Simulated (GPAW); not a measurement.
## Dielectric function and optical constants of SrCl2

Wanted: where SrCl2 starts to absorb, how strongly, and its refractive index.

Program: GPAW 26.7.0. Level of theory: DFT, PBE, plane-wave PAW (GPAW data sets), scalar-relativistic, RPA, optical limit. Results are calculated unless marked as measured.

### 1. Starting point

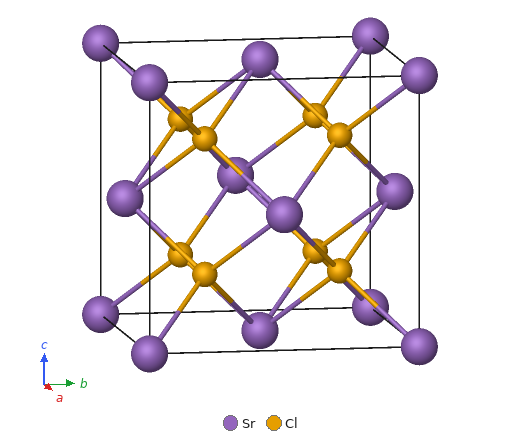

The starting structure, seen slightly off an axis (strontium purple, chlorine orange). This picture shows the conventional cell, with its axes. Some periodic images of atoms are drawn too.

Coordinates:

```xyz
3
Lattice="0.0000 3.4884 3.4884 3.4884 0.0000 3.4884 3.4884 3.4884 0.0000" Properties=species:S:1:pos:R:3 pbc="T T T"
Sr    0.0000    0.0000    0.0000
Cl    5.2325    5.2325    5.2325
Cl    1.7442    1.7442    1.7442
```

### 2. Dielectric function, RPA

Transitions between filled and empty bands, summed over the zone, give the optical response, so mesh, band count and broadening shape it.

The induced potential is part of this response.

The input, df.py:

```python
from gpaw.response.df import DielectricFunction

df = DielectricFunction('full.gpw', frequencies={'type': 'nonlinear', 'domega0': 0.03, 'omega2': 8},
                        ecut=50,
                        eta=0.15,
                        nbands=51,
                        txt='df.txt')
for direction in ['x', 'z']:
    df.get_dielectric_function(xc='RPA', direction=direction, filename=f'df_{direction}.csv')
```

The run is started by

```sh
$ OMP_NUM_THREADS=1 python df.py
```

Output:

```text
Using integrator: PointIntegrator
NonLinearFrequencyDescriptor(from 0.000 to 64.819 eV, 497 points)
Nonperiodic BCs:  [False False False]
Using integrator: PointIntegrator
NonLinearFrequencyDescriptor(from 0.000 to 64.819 eV, 497 points)
Nonperiodic BCs:  [False False False]

Calculating chi0 body with:
    Ground state adapter containing:
    Number of spins: 1
    Number of kpoints: 512
    Number of irreducible kpoints: 29
    Number of completely occupied states: 12
    Number of partially occupied states: 12

    Linear response parametrization:
    q_c: [0.0, 0.0, 0.0]
    Number of frequency points: 497
    Planewave cutoff: 50.0
    Number of bands: 51
    Number of planewaves: 65
    Broadening (eta): 0.15

Integrating chi0 body.

Symmetries of q_c:
    Direct symmetries (Uq -> q): 48
    Indirect symmetries (TUq -> q): 0
In total 48 allowed symmetries.

29 groups of equivalent kpoints. 94.3359375% reduction.

Integral kind: spectral function

Calculating chi0 optical extensions with:
    Ground state adapter containing:
    Number of spins: 1
    Number of kpoints: 512
    Number of irreducible kpoints: 29
    Number of completely occupied states: 12
    Number of partially occupied states: 12

    Linear response parametrization:
    Number of frequency points: 497
    Planewave cutoff: 50.0
    Number of bands: 51
    Number of planewaves: 65
    Broadening (eta): 0.15
Integrating chi0 head and wings.

Symmetries of q_c:
    Direct symmetries (Uq -> q): 48
    Indirect symmetries (TUq -> q): 0
In total 48 allowed symmetries.

29 groups of equivalent kpoints. 94.3359375% reduction.

Integral kind: spectral function wings
```

It took 17 s on 1 thread of Arm Neoverse V1, shared host; peak memory 0.31 GiB.

Numbers from this step:

```
electronic dielectric constant ε∞, mean over x, y and z (by symmetry where fewer were run) : 2.720
main peak of Im epsilon, first axis                                                        : 7.662 eV
```

Values under the direct gap are tails of Lorentzian lines. Im ε, E ∥ x or z against photon energy; read off at these points:

```
photon energy (eV)  Im ε, E ∥ x or z
              0.00                 0
              0.50           0.00288
              1.00           0.00589
              1.50           0.00918
              2.00            0.0130
              2.50            0.0175
              3.00            0.0232
              3.50            0.0307
              4.00            0.0414
              4.50            0.0580
              5.00            0.0884
              5.50             0.179
              6.00             0.640
              6.50              1.27
              7.00              2.10
              7.50              4.30
              7.67              4.93
              8.00              4.51
              8.50              3.74
              9.00              2.50
              9.50              2.93
              9.68              3.04
             10.00              2.64
             10.50              1.67
             11.00              1.40
             11.50              1.46
             12.00              1.41
             12.50              1.39
             13.00              1.50
             13.50              1.21
```

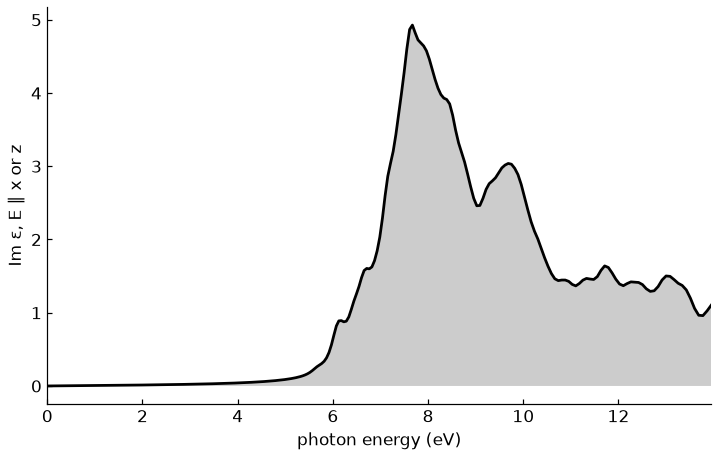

Im ε, E ∥ x or z, plotted against photon energy.

Table of Re ε, E ∥ x or z by photon energy:

```
photon energy (eV)  Re ε, E ∥ x or z
                 0              2.72
                 1              2.74
                 2              2.80
                 3              2.92
                 4              3.13
                 5              3.52
                 6              4.53
                 7              5.29
                 8              2.18
                 9              1.07
                10             0.227
                11             0.702
                12             0.737
                13             0.839
```

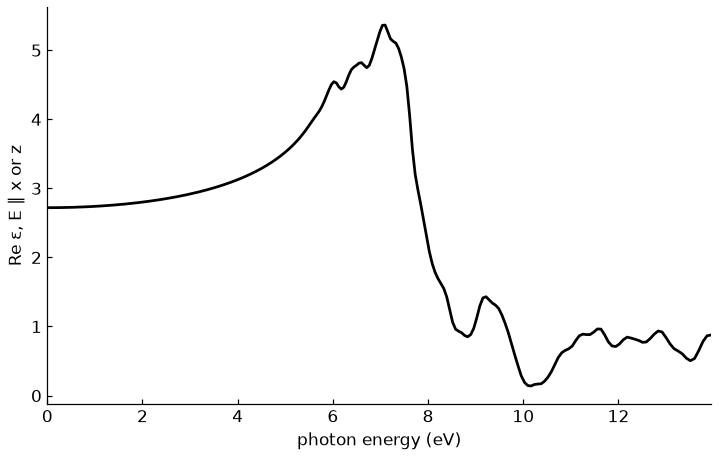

Re ε, E ∥ x or z against photon energy.

The reflectivity at normal incidence, E ∥ x or z has structure finer than the step of the table below, so its rows give means over 1 eV, whole bins alone (the curve runs from 0 to 14.0 eV). Peaks (eV: height): 7.7: 23.4, 10.0: 20.8, 13.4: 9.97.

The reflectivity at normal incidence, E ∥ x or z by photon energy; means over each step:

| photon energy (eV) | reflectivity at normal incidence, E ∥ x or z (%) |
| --- | --- |
| 1 | 6.09 |
| 2 | 6.36 |
| 3 | 6.86 |
| 4 | 7.73 |
| 5 | 9.40 |
| 6 | 12.8 |
| 7 | 17.8 |
| 8 | 22.3 |
| 9 | 17.0 |
| 10 | 18.9 |
| 11 | 10.0 |
| 12 | 9.10 |
| 13 | 8.90 |

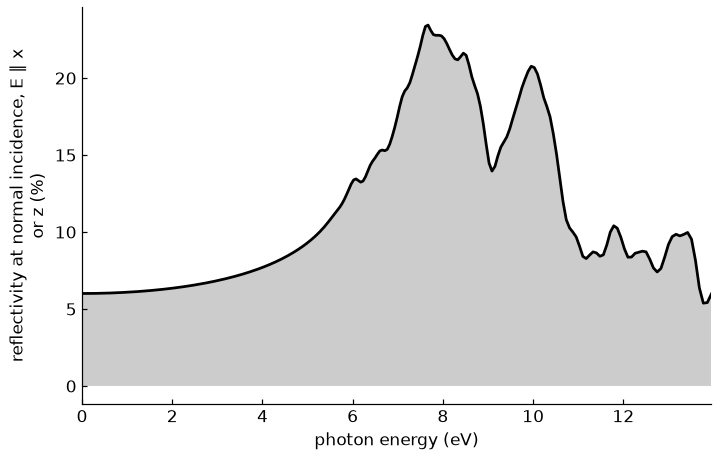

Reflectivity at normal incidence, E ∥ x or z against photon energy.

The loss function −Im 1/ε at q → 0, E ∥ x or z has structure finer than the step of the table below, so its rows give means over 0.5 eV, whole bins alone (the curve runs from 0 to 14.0 eV). Peaks (eV: height): 10.66: 0.625, 13.60: 0.751.

Values under the direct gap are tails of Lorentzian lines. The loss function −Im 1/ε at q → 0, E ∥ x or z by energy loss; means over each step:

```csv
energy loss (eV),"loss function −Im 1/ε at q → 0, E ∥ x or z"
0.5,3.9e-4
1.0,7.9e-4
1.5,0.00120
2.0,0.00165
2.5,0.00215
3.0,0.00272
3.5,0.00340
4.0,0.00425
4.5,0.00539
5.0,0.00719
5.5,0.0123
6.0,0.0309
6.5,0.0521
7.0,0.0692
7.5,0.110
8.0,0.180
8.5,0.250
9.0,0.317
9.5,0.294
10.0,0.383
10.5,0.570
11.0,0.558
11.5,0.486
12.0,0.534
12.5,0.542
13.0,0.526
13.5,0.674
```

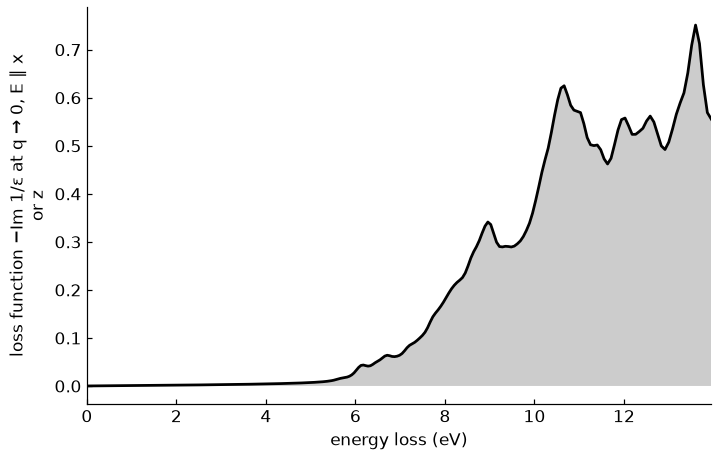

Loss function −Im 1/ε at q → 0, E ∥ x or z against energy loss.

Table of refractive index n and extinction k by photon energy:

```
photon energy (eV)     n        k
                 0  1.65        0
                 1  1.66  0.00178
                 2  1.67  0.00387
                 3  1.71  0.00678
                 4  1.77   0.0117
                 5  1.88   0.0235
                 6  2.13    0.150
                 7  2.34    0.448
                 8  1.90     1.19
                 9  1.38    0.907
                10  1.20     1.10
                11  1.07    0.658
                12  1.08    0.654
                13  1.13    0.664
```

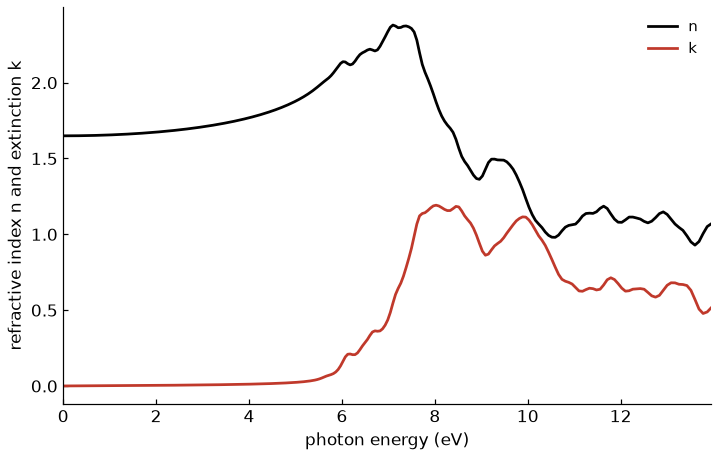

Refractive index n and extinction k, plotted against photon energy.

At chosen wavelengths:

```csv
wavelength (nm),n,k,R (%),1/α
1550,1.65,0.001,6.1,87 µm
1064,1.66,0.002,6.1,40 µm
800,1.66,0.003,6.2,22 µm
633,1.67,0.004,6.3,13 µm
450,1.70,0.006,6.7,6.0 µm
405,1.71,0.007,6.9,4.6 µm
308,1.77,0.012,7.7,2.1 µm
```

Below the direct gap, k and the depth come from the tails of the Lorentzian lines, not from transitions.

### 3. Results

```
electronic dielectric constant ε∞, mean over x, y and z (by symmetry where fewer were run) (RPA) : 2.72
main peak of Im epsilon, first axis                                                              : 7.66 eV
```

At this level (PBE, RPA) SrCl2 has ε∞ = 2.72 and n = 1.65 at 1550 nm, and Im ε peaks at 7.7 eV. Local fields change the static value along x from 3.20 to 2.72 (-15 %). Distinct maxima of Im ε, read by a parabola through the highest points, lie at 7.66 eV (4.9), 9.70 eV (3.0), 11.73 eV (1.6) and 13.03 eV (1.5). Excitons and phonon-assisted transitions are missing; PBE gaps are as a rule too small, which pulls the onset down and ε∞ up. The sum runs over mesh points, so small or evenly spaced maxima can still be ripples of the mesh.

[Machine, clock and banner lines and Python warnings are left out of the logs.]

[Logs are printed without paths, hosts, clocks, repeated set-up lines and the standing remarks that a program may print on its own settings, such as how far it seeks lower states.]

[Hosts, paths, dates, database ids (printed as entryN), source tags and the programs' standing remarks are cut or masked in the printed files.]
